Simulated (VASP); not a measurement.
# Which axis? Three views of MnS

MnS (space group R3m, No. 160); a = 3.834 Å and c = 8.715 Å. This is the relaxed structure, by PBEsol with D3(BJ) dispersion in VASP.

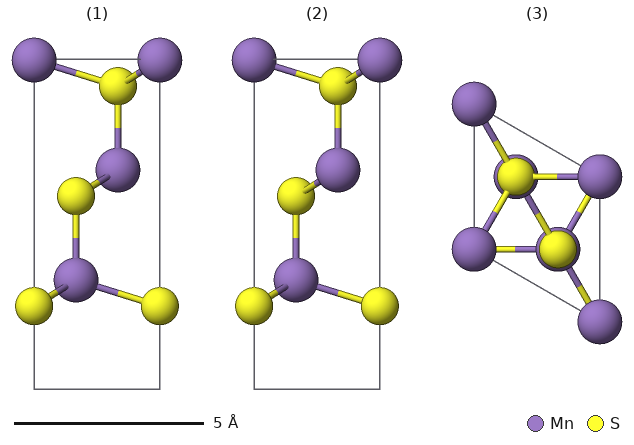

## Exercises

1. Which panel looks down c?

## Answers

1. Panel (3). Down c the outline of a hexagonal cell is a rhombus with angles of 60° and 120°, 3.83 Å on a side. The other two show rectangles of 3.32 by 8.72 Å, since a and b make an angle of 120° and so one of them is seen foreshortened.

Atoms that lie behind one another merge in such a view: the 12 balls drawn show at 8 places down a, 8 places down b and 6 places down c.

Measured cost: 5.7 min on 4 MPI ranks of AMD EPYC 7R43 (Zen 3), shared host (VASP, cell relaxation, PBEsol+D3(BJ), spin-polarised, MnS, 4 atoms, k-mesh 6×6×6, cutoff 450 eV).
